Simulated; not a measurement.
# AlGeF (triplet): from Hartree-Fock to the top rungs at distance Al2–Ge3 = 2.413 Å, cc-pVDZ

How much of the correlation energy of AlGeF (triplet) does each wave-function method recover here?

The runs use an electronic-structure code, Gaussian basis; cc-pVDZ, core rule «outside noble gas», up to 20 orbitals frozen.

To be run: UHF; CCSD(T) on ROHF; CCSD(T) on UHF; BCCD(T) on ROHF; CISD; CCSDT(Q) on ROHF; CCSDT(Q) on UHF; CASSCF and MRCISD+Q, 4 electrons in 4 orbitals; CASSCF and NEVPT2, 4 electrons in 4 orbitals.

36 further runs of the same task are left out: 11 for a known fault of the program, 18 that didn't finish, 7 set aside as unsound or not needed.

### 1 The geometry

The geometry derives from a PBE0/def2-TZVP stationary point (not a proven minimum). One bond is set to the value named and the two fragments are kept rigid. No spin-orbit coupling is included. The filled d shell of Ge may be among the frozen orbitals whatever the setting's name suggests; the logs give the count.

3 atoms, charge 0, spin multiplicity 3.

Atoms are counted from 1 here; the program's logs count them from 0.

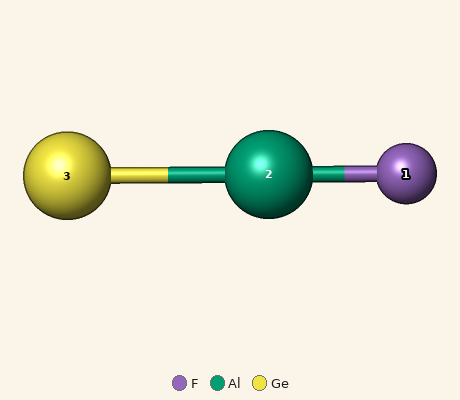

The structure; fluorine purple, aluminium teal, germanium yellow; atoms are numbered from 1 in the order of the file.

As a file:

```xyz
3
charge 0, multiplicity 3
F     0.0000    0.0000   -1.9031
Al    0.0000    0.0000   -0.2549
Ge    0.0000    0.0000    2.1580
```

In the tables R marks a restricted open-shell determinant and U an unrestricted one; 'pair' is the active space of 4 electrons in 4 orbitals; energies count from the table's Hartree-Fock row.

### 2 UHF

Contents of in.yaml:

```yaml
crystal:
  periodic: [false, false, false]
  atoms:
    - {symbol: F, position_ang: [0.000000, 0.000000, -1.903100]}
    - {symbol: Al, position_ang: [0.000000, 0.000000, -0.254900]}
    - {symbol: Ge, position_ang: [0.000000, 0.000000, 2.158000]}
basis:
  gaussian: {orbitals: cc-pVDZ}
magnetization: {spin_polarized: true, initial_magnetization: 2}
hamiltonian: {xc: hf}
output: {orbitals: {seedname: orbitals}}
```

Run with:

```
> dft run in.yaml --threads 1 --pin off --events-out ev --progress --plain --max-ram 2393MiB
```

The program printed:

```text
Functional definition: HF
  name "HF"
  cite "Fock, Z. Phys. 61, 126 (1930) doi:10.1007/BF01340294"
  parent pbe
  exchange = exact_x
  correlation = 0
638 factors; integrals over basis functions are off by at most 7.2e-4 eV
mean field evaluation 1: about -65760.8580 eV, gradient 2.0e1 eV
mean field evaluation 2: about -65760.8626 eV, gradient 2.0e1 eV
mean field evaluation 4: about -65762.6956 eV, gradient 1.7e0 eV
mean field evaluation 8: about -65762.7442 eV, gradient 1.2e-1 eV
mean field evaluation 16: about -65762.7449 eV, gradient 1.9e-5 eV
mean field -65762.74485141 eV, -2416.7362976999 hartree, gradient 1.9e-5 eV, S^2 2.016363; 0 other end points of the search recorded, 0 dependent functions left out
reference -65762.74485141 eV, -2416.7362976999 hartree; 28, 26 occupied and 31, 33 virtual orbitals, 638 factors
Total energy: -65762.74485141 eV, -2416.7362976999 hartree
```

Run time: 2.2 s. Hardware: 1 thread of Intel Xeon Platinum 8488C, shared host.

From the report: ⟨S²⟩ of the determinant 2.016 (pure triplet: 2.00).

### 3 CCSD(T) on ROHF

in.yaml, as its differences from that of step 2:

```diff
@@ -8,4 +8,3 @@
   gaussian: {orbitals: cc-pVDZ}
-magnetization: {spin_polarized: true, initial_magnetization: 2}
-hamiltonian: {xc: hf}
-output: {orbitals: {seedname: orbitals}}
+magnetization: {spin_polarized: false, initial_magnetization: 2}
+correlation: {method: ccsd_t, electrons: outside_noble_gas}
```

The command is unchanged.

The program printed:

```text
Functional definition: HF
  name "HF"
  cite "Fock, Z. Phys. 61, 126 (1930) doi:10.1007/BF01340294"
  parent pbe
  exchange = exact_x
  correlation = 0
638 factors; integrals over basis functions are off by at most 7.2e-4 eV
mean field evaluation 1: about -65760.7730 eV, gradient 2.9e1 eV
mean field evaluation 2: about -65760.7774 eV, gradient 2.9e1 eV
mean field evaluation 4: about -65762.6300 eV, gradient 1.4e0 eV
mean field evaluation 8: about -65762.6502 eV, gradient 1.7e-3 eV
mean field evaluation 16: about -65762.6437 eV, gradient 1.8e-1 eV
mean field evaluation 32: about -65760.1190 eV, gradient 3.5e0 eV
mean field -65762.65018882 eV, -2416.7328189138 hartree, gradient 3.3e-6 eV, S^2 2.000000; 1 other end points of the search recorded, 0 dependent functions left out
mean field evaluation 64: about -65760.8580 eV, gradient 2.0e1 eV
determinant -65762.65018882 eV, -2416.7328189138 hartree, with singles and doubles -65771.27382340 eV, -2417.0497316393 hartree
determinant -65760.17233817 eV, -2416.6417595819 hartree, with singles and doubles -65768.88812605 eV, -2416.9620588789 hartree
20 core orbitals not correlated: weight in the atoms' cores, before any rotation towards them, 1.000 or more for the frozen orbitals, at most 0.000 for the correlated occupied ones
reference -65762.65018882 eV, -2416.7328189138 hartree; 8, 6 occupied and 31, 33 virtual orbitals, 638 factors
second order -8.01163412 eV of doubles, -0.05016907 eV of singles
cycle   1  -8.62347432 eV  change    1.6e-4 eV  update   7.2e-4
cycle   2  -8.62325893 eV  change    2.2e-4 eV  update   4.5e-4
cycle   3  -8.62314935 eV  change    1.1e-4 eV  update   2.5e-4
cycle   4  -8.62324126 eV  change   -9.2e-5 eV  update   7.0e-5
cycle   5  -8.62332998 eV  change   -8.9e-5 eV  update   3.0e-5
cycle   6  -8.62332407 eV  change    5.9e-6 eV  update   1.3e-5
cycle   7  -8.62331443 eV  change    9.6e-6 eV  update   4.9e-6
perturbative correction -0.22833250 eV, -0.0083910645 hartree
Total energy: -65771.50183575 eV, -2417.0581109386 hartree
```

Run time: 4 s. Hardware: 1 thread of Intel Xeon Platinum 8488C, shared host.

From the report: correlation -8.8516 eV; T1 0.020; largest double amplitude 0.08.

### 4 CCSD(T) on UHF

in.yaml, as its differences from that of step 3:

```diff
@@ -8,3 +8,3 @@
   gaussian: {orbitals: cc-pVDZ}
-magnetization: {spin_polarized: false, initial_magnetization: 2}
+magnetization: {spin_polarized: true, initial_magnetization: 2}
 correlation: {method: ccsd_t, electrons: outside_noble_gas}
```

Same command.

The program printed:

```text
Functional definition: HF
  name "HF"
  cite "Fock, Z. Phys. 61, 126 (1930) doi:10.1007/BF01340294"
  parent pbe
  exchange = exact_x
  correlation = 0
638 factors; integrals over basis functions are off by at most 7.2e-4 eV
mean field evaluation 1: about -65760.8580 eV, gradient 2.0e1 eV
mean field evaluation 2: about -65760.8626 eV, gradient 2.0e1 eV
mean field evaluation 4: about -65762.6956 eV, gradient 1.7e0 eV
mean field evaluation 8: about -65762.7442 eV, gradient 1.2e-1 eV
mean field evaluation 16: about -65762.7301 eV, gradient 6.6e-1 eV
mean field evaluation 32: about -65760.2968 eV, gradient 3.8e-4 eV
mean field evaluation 64: about -65760.0837 eV, gradient 1.5e-4 eV
mean field -65762.74485141 eV, -2416.7362976999 hartree, gradient 2.4e-6 eV, S^2 2.016363; 1 other end points of the search recorded, 0 dependent functions left out
determinant -65762.74485141 eV, -2416.7362976999 hartree, with singles and doubles -65771.28048824 eV, -2417.0499765676 hartree
determinant -65760.29676999 eV, -2416.6463323669 hartree, with singles and doubles -65768.89697103 eV, -2416.9623839259 hartree
20 core orbitals not correlated: weight in the atoms' cores, before any rotation towards them, 1.000 or more for the frozen orbitals, at most 0.000 for the correlated occupied ones
reference -65762.74485141 eV, -2416.7362976999 hartree; 8, 6 occupied and 31, 33 virtual orbitals, 638 factors
second order -7.94443850 eV of doubles, -0.00000000 eV of singles
cycle   1  -8.53592127 eV  change   -2.8e-4 eV  update   1.3e-3
cycle   2  -8.53566634 eV  change    2.5e-4 eV  update   9.2e-4
cycle   3  -8.53565858 eV  change    7.8e-6 eV  update   5.3e-4
cycle   4  -8.53582755 eV  change   -1.7e-4 eV  update   1.6e-4
cycle   5  -8.53603148 eV  change   -2.0e-4 eV  update   6.4e-5
cycle   6  -8.53604787 eV  change   -1.6e-5 eV  update   2.9e-5
cycle   7  -8.53602197 eV  change    2.6e-5 eV  update   1.1e-5
cycle   8  -8.53601306 eV  change    8.9e-6 eV  update   3.4e-6
perturbative correction -0.22549301 eV, -0.0082867153 hartree
Total energy: -65771.50635748 eV, -2417.0582771091 hartree
```

Wall time 4.4 s (1 thread of Intel Xeon Platinum 8488C, shared host).

From the report: ⟨S²⟩ of the determinant 2.016 (pure triplet: 2.00); correlation -8.7615 eV; T1 0.021; largest double amplitude 0.08.

### 5 BCCD(T) on ROHF

in.yaml, as its differences from that of step 4:

```diff
@@ -8,3 +8,3 @@
   gaussian: {orbitals: cc-pVDZ}
-magnetization: {spin_polarized: true, initial_magnetization: 2}
-correlation: {method: ccsd_t, electrons: outside_noble_gas}
+magnetization: {spin_polarized: false, initial_magnetization: 2}
+correlation: {method: bccd_t, electrons: outside_noble_gas}
```

The command is unchanged.

The program printed:

```text
Functional definition: HF
  name "HF"
  cite "Fock, Z. Phys. 61, 126 (1930) doi:10.1007/BF01340294"
  parent pbe
  exchange = exact_x
  correlation = 0
638 factors; integrals over basis functions are off by at most 7.2e-4 eV
mean field evaluation 1: about -65760.7730 eV, gradient 2.9e1 eV
mean field evaluation 2: about -65760.7774 eV, gradient 2.9e1 eV
mean field evaluation 4: about -65762.6300 eV, gradient 1.4e0 eV
mean field evaluation 8: about -65762.6502 eV, gradient 1.7e-3 eV
mean field evaluation 16: about -65762.6437 eV, gradient 1.8e-1 eV
mean field evaluation 32: about -65760.1190 eV, gradient 3.5e0 eV
mean field -65762.65018882 eV, -2416.7328189138 hartree, gradient 3.3e-6 eV, S^2 2.000000; 1 other end points of the search recorded, 0 dependent functions left out
mean field evaluation 64: about -65760.8580 eV, gradient 2.0e1 eV
determinant -65762.65018882 eV, -2416.7328189138 hartree, with singles and doubles -65771.27382340 eV, -2417.0497316393 hartree
determinant -65760.17233817 eV, -2416.6417595819 hartree, with singles and doubles -65768.88812605 eV, -2416.9620588789 hartree
20 core orbitals not correlated: weight in the atoms' cores, before any rotation towards them, 1.000 or more for the frozen orbitals, at most 0.000 for the correlated occupied ones
reference -65762.65018882 eV, -2416.7328189138 hartree; 8, 6 occupied and 31, 33 virtual orbitals, 638 factors
second order -8.01163412 eV of doubles, -0.05016907 eV of singles
cycle   1  -8.59909768 eV  change    2.5e-2 eV  update   1.2e-2
cycle   2  -8.59898268 eV  change    1.1e-4 eV  update   3.1e-3
cycle   3  -8.59948770 eV  change   -5.1e-4 eV  update   1.1e-3
cycle   4  -8.59845248 eV  change    1.0e-3 eV  update   3.0e-4
cycle   5  -8.59845051 eV  change    2.0e-6 eV  update   1.4e-4
cycle   6  -8.59849764 eV  change   -4.7e-5 eV  update   6.2e-5
cycle   7  -8.59849751 eV  change    1.3e-7 eV  update   3.7e-5
cycle   8  -8.59849211 eV  change    5.4e-6 eV  update   1.9e-5
cycle   9  -8.59849064 eV  change    1.5e-6 eV  update   7.2e-6
perturbative correction -0.25689517 eV, -0.0094407233 hartree
Total energy: -65771.50557463 eV, -2417.0582483399 hartree
```

Wall time 7 s (1 thread of Intel Xeon Platinum 8488C, shared host).

From the report: correlation -8.8554 eV; largest double amplitude 0.08.

### 6 CISD

in.yaml, as its differences from that of step 5:

```diff
@@ -9,2 +9,2 @@
 magnetization: {spin_polarized: false, initial_magnetization: 2}
-correlation: {method: bccd_t, electrons: outside_noble_gas}
+correlation: {active_space: {ras: {orbitals: [6, 2, 31], electrons: 14, max_holes: 2, max_particles: 2}, fixed_orbitals: true}}
```

The command is unchanged.

The program printed:

```text
Functional definition: HF
  name "HF"
  cite "Fock, Z. Phys. 61, 126 (1930) doi:10.1007/BF01340294"
  parent pbe
  exchange = exact_x
  correlation = 0
638 factors; integrals over basis functions are off by at most 7.2e-4 eV
mean field evaluation 1: about -65760.7730 eV, gradient 2.9e1 eV
mean field evaluation 2: about -65760.7774 eV, gradient 2.9e1 eV
mean field evaluation 4: about -65762.6300 eV, gradient 1.4e0 eV
mean field evaluation 8: about -65762.6502 eV, gradient 1.7e-3 eV
mean field -65762.65018882 eV, -2416.7328189138 hartree, gradient 3.3e-6 eV, S^2 2.000000; 0 other end points of the search recorded, 0 dependent functions left out
reference -65762.65018882 eV, -2416.7328189138 hartree; 28, 26 occupied and 31, 33 virtual orbitals, 638 factors
state -65770.46684249 eV, -2417.0200756378 hartree
Total energy: -65770.46684249 eV, -2417.0200756378 hartree
```

It took 8.5 s on 1 thread of Intel Xeon Platinum 8488C, shared host.

From the report: 76,354 determinants.

### 7 CCSDT(Q) on ROHF

in.yaml, as its differences from that of step 6:

```diff
@@ -9,2 +9,2 @@
 magnetization: {spin_polarized: false, initial_magnetization: 2}
-correlation: {active_space: {ras: {orbitals: [6, 2, 31], electrons: 14, max_holes: 2, max_particles: 2}, fixed_orbitals: true}}
+correlation: {method: ccsdt_q, electrons: outside_noble_gas}
```

Same command.

The program printed:

```text
Functional definition: HF
  name "HF"
  cite "Fock, Z. Phys. 61, 126 (1930) doi:10.1007/BF01340294"
  parent pbe
  exchange = exact_x
  correlation = 0
1085 factors; integrals over basis functions are off by at most 1.4e-7 eV
mean field evaluation 1: about -65760.7404 eV, gradient 2.9e1 eV
mean field evaluation 2: about -65760.7679 eV, gradient 2.9e1 eV
mean field evaluation 4: about -65762.6254 eV, gradient 1.4e0 eV
mean field evaluation 8: about -65762.6493 eV, gradient 1.8e-1 eV
mean field evaluation 16: about -65760.7404 eV, gradient 2.9e1 eV
mean field evaluation 32: about -65760.1964 eV, gradient 5.9e-1 eV
mean field evaluation 64: about -65759.9188 eV, gradient 1.0e-2 eV
mean field -65762.65034871 eV, -2416.7328247898 hartree, gradient 2.6e-6 eV, S^2 2.000000; 1 other end points of the search recorded, 0 dependent functions left out
mean field evaluation 96: about -65762.7450 eV, gradient 1.9e-4 eV
determinant -65762.65034871 eV, -2416.7328247898 hartree, with singles and doubles -65771.27399933 eV, -2417.0497381048 hartree
determinant -65760.17250701 eV, -2416.6417657868 hartree, with singles and doubles -65768.88831137 eV, -2416.9620656894 hartree
20 core orbitals not correlated: weight in the atoms' cores, before any rotation towards them, 1.000 or more for the frozen orbitals, at most 0.000 for the correlated occupied ones
reference -65762.65034871 eV, -2416.7328247898 hartree; 8, 6 occupied and 31, 33 virtual orbitals, 1085 factors
second order -8.01165666 eV of doubles, -0.05016866 eV of singles
cycle   1  -8.31598161 eV  change   -2.5e-1 eV  update   1.0e-1
cycle   2  -8.64883005 eV  change   -3.3e-1 eV  update   5.5e-2
cycle   3  -8.88781339 eV  change   -2.4e-1 eV  update   3.0e-2
cycle   4  -8.89210728 eV  change   -4.3e-3 eV  update   1.1e-2
cycle   5  -8.88268215 eV  change    9.4e-3 eV  update   5.7e-3
cycle   6  -8.88608333 eV  change   -3.4e-3 eV  update   2.4e-3
cycle   7  -8.88730305 eV  change   -1.2e-3 eV  update   1.2e-3
cycle   8  -8.88660352 eV  change    7.0e-4 eV  update   6.2e-4
cycle   9  -8.88637670 eV  change    2.3e-4 eV  update   3.5e-4
cycle  10  -8.88681294 eV  change   -4.4e-4 eV  update   2.2e-4
cycle  11  -8.88663418 eV  change    1.8e-4 eV  update   1.4e-4
cycle  12  -8.88667548 eV  change   -4.1e-5 eV  update   9.0e-5
cycle  13  -8.88666347 eV  change    1.2e-5 eV  update   5.2e-5
cycle  14  -8.88665805 eV  change    5.4e-6 eV  update   2.7e-5
cycle  15  -8.88664150 eV  change    1.7e-5 eV  update   1.7e-5
cycle  16  -8.88664393 eV  change   -2.4e-6 eV  update   7.1e-6
cycle  17  -8.88664775 eV  change   -3.8e-6 eV  update   4.1e-6
cycle  18  -8.88664765 eV  change    9.7e-8 eV  update   2.0e-6
cycle  19  -8.88664771 eV  change   -5.6e-8 eV  update   1.1e-6
perturbative correction -0.02183503 eV, -0.0008024226 hartree
Total energy: -65771.55883145 eV, -2417.0602054921 hartree
```

Run time: 50 s. Hardware: 1 thread of Intel Xeon Platinum 8488C, shared host; peak memory 0.67 GiB.

From the report: correlation -8.9085 eV; T1 0.020; largest double amplitude 0.09.

### 8 CCSDT(Q) on UHF

in.yaml, as its differences from that of step 7:

```diff
@@ -8,3 +8,3 @@
   gaussian: {orbitals: cc-pVDZ}
-magnetization: {spin_polarized: false, initial_magnetization: 2}
+magnetization: {spin_polarized: true, initial_magnetization: 2}
 correlation: {method: ccsdt_q, electrons: outside_noble_gas}
```

The command is unchanged.

The program printed:

```text
Functional definition: HF
  name "HF"
  cite "Fock, Z. Phys. 61, 126 (1930) doi:10.1007/BF01340294"
  parent pbe
  exchange = exact_x
  correlation = 0
1085 factors; integrals over basis functions are off by at most 1.4e-7 eV
mean field evaluation 1: about -65760.8235 eV, gradient 2.0e1 eV
mean field evaluation 2: about -65760.8548 eV, gradient 2.0e1 eV
mean field evaluation 4: about -65762.6911 eV, gradient 1.7e0 eV
mean field evaluation 8: about -65762.7425 eV, gradient 3.1e-1 eV
mean field evaluation 16: about -65762.7450 eV, gradient 3.2e-6 eV
mean field evaluation 32: about -65760.2147 eV, gradient 2.6e0 eV
mean field evaluation 64: about -65760.0823 eV, gradient 5.1e-2 eV
mean field evaluation 96: about -65754.5556 eV, gradient 2.0e0 eV
mean field -65762.74501099 eV, -2416.7363035642 hartree, gradient 3.1e-6 eV, S^2 2.016364; 2 other end points of the search recorded, 0 dependent functions left out
determinant -65762.74501099 eV, -2416.7363035642 hartree, with singles and doubles -65771.28066424 eV, -2417.0499830356 hartree
determinant -65760.29693885 eV, -2416.6463385724 hartree, with singles and doubles -65768.89715858 eV, -2416.9623908182 hartree
determinant -65760.08389844 eV, -2416.6385094820 hartree, with singles and doubles -65768.71391810 eV, -2416.9556568547 hartree
20 core orbitals not correlated: weight in the atoms' cores, before any rotation towards them, 1.000 or more for the frozen orbitals, at most 0.000 for the correlated occupied ones
reference -65762.74501099 eV, -2416.7363035642 hartree; 8, 6 occupied and 31, 33 virtual orbitals, 1085 factors
second order -7.94446111 eV of doubles, -0.00000000 eV of singles
cycle   1  -8.20376841 eV  change   -2.6e-1 eV  update   1.1e-1
cycle   2  -8.54677220 eV  change   -3.4e-1 eV  update   5.7e-2
cycle   3  -8.79858374 eV  change   -2.5e-1 eV  update   3.2e-2
cycle   4  -8.80375569 eV  change   -5.2e-3 eV  update   1.2e-2
cycle   5  -8.79256315 eV  change    1.1e-2 eV  update   6.4e-3
cycle   6  -8.79654242 eV  change   -4.0e-3 eV  update   2.8e-3
cycle   7  -8.79819153 eV  change   -1.6e-3 eV  update   1.4e-3
cycle   8  -8.79733156 eV  change    8.6e-4 eV  update   6.5e-4
cycle   9  -8.79709071 eV  change    2.4e-4 eV  update   3.1e-4
cycle  10  -8.79747009 eV  change   -3.8e-4 eV  update   1.6e-4
cycle  11  -8.79733396 eV  change    1.4e-4 eV  update   7.8e-5
cycle  12  -8.79735189 eV  change   -1.8e-5 eV  update   4.4e-5
cycle  13  -8.79734185 eV  change    1.0e-5 eV  update   2.2e-5
cycle  14  -8.79733597 eV  change    5.9e-6 eV  update   1.4e-5
cycle  15  -8.79732304 eV  change    1.3e-5 eV  update   1.0e-5
cycle  16  -8.79732250 eV  change    5.4e-7 eV  update   5.7e-6
cycle  17  -8.79732501 eV  change   -2.5e-6 eV  update   3.8e-6
cycle  18  -8.79732500 eV  change    5.2e-9 eV  update   2.1e-6
cycle  19  -8.79732523 eV  change   -2.3e-7 eV  update   1.2e-6
perturbative correction -0.02470434 eV, -0.0009078678 hartree
Total energy: -65771.56704056 eV, -2417.0605071713 hartree
```

Wall time 48 s (1 thread of Intel Xeon Platinum 8488C, shared host); peak memory 0.52 GiB.

From the report: ⟨S²⟩ of the determinant 2.016 (pure triplet: 2.00); correlation -8.8220 eV; T1 0.021; largest double amplitude 0.09.

(Continued in part 2 of 2.)
